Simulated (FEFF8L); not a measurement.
# Cs₂CuCl₄: extended fine structure at the Cl K edge at several temperatures

Cs₂CuCl₄, orthorhombic, space group Pnma (No. 62); a = 9.719 Å, b = 7.658 Å and c = 12.358 Å. The EXAFS of one Cl site was computed with FEFF from the structure: scattering paths within 5 Å, amplitude factor 1. Left: the oscillations, weighted by k². Right: the size of their Fourier transform over k from 3 to 11.5 1/Å. The nearest neighbours are one Cu at 2.25 Å, two Cl at 3.46 Å, one Cs at 3.46 Å and one Cs at 3.61 Å.

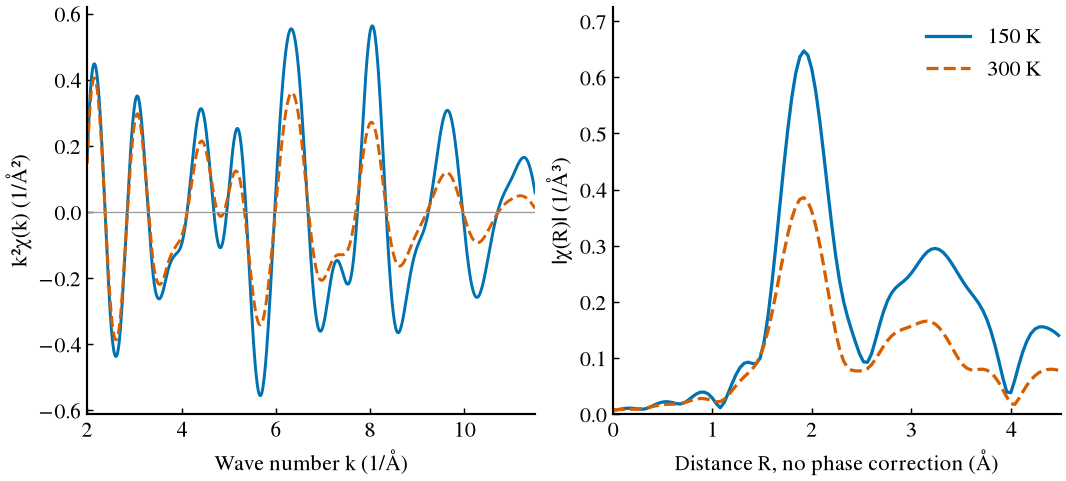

From 150 to 300 K the oscillations between 8 and 12 1/Å shrink to 43 % of their size, and the transform's peak at 1.92 Å, the highest at 150 K, to 60 %. The thermal motion of the atoms smears the distances, which damps the signal more the larger k is. Its size comes from a correlated Debye model with an assumed Debye temperature of 270 K, not from measured or computed vibrations. One Debye temperature serves for all pairs, so stiff bonds are damped too much and soft ones too little. One structure serves for all temperatures, so expansion and phase changes aren't included.

What the underlying runs cost (FEFF8L, Cs2CuCl4, core hole full), all on 1 thread of Arm Neoverse N1, shared host:

| run | wall time |
| --- | --- |
| EXAFS paths | 15 s |
| EXAFS from stored paths | 0.08 s |

Each time is that of one step. Some steps read the files of earlier runs, which need not all be listed here.
